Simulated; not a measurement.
# How the atoms of MoS₂ vibrate

MoS₂ (space group P6₃/mmc, No. 194). Drawn are three of the zone-centre modes. The arrows give direction and relative size of each atom's displacement. Modes computed with PBEsol by linear response (a plane-wave cutoff of 420 eV and 9 × 9 × 2 k-points), at the computed lattice constants.

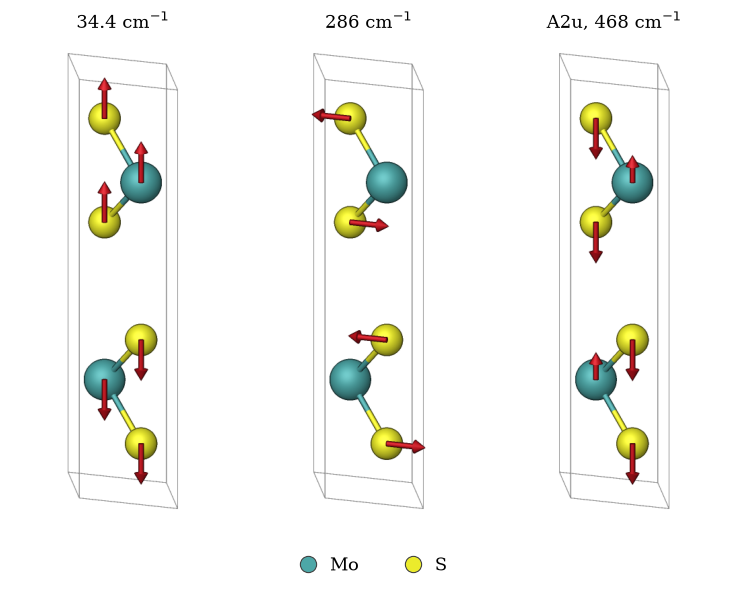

The mode at 34.4 cm⁻¹: Mo has 60 % of the kinetic energy. The mode at 286 cm⁻¹ is twofold, so the motion can also point elsewhere; in it only S atoms move. The A2u mode at 468 cm⁻¹: S has 60 % of the kinetic energy.

Its layers are held together partly by dispersion forces, which PBEsol leaves out, so spacings and soft modes between them are uncertain.

Run time: 21 s on 4 threads of Arm Neoverse V1, shared host (DFPT phonons, PBEsol, MoS2, 6 atoms, k-mesh 9×9×2, cutoff 420 eV).
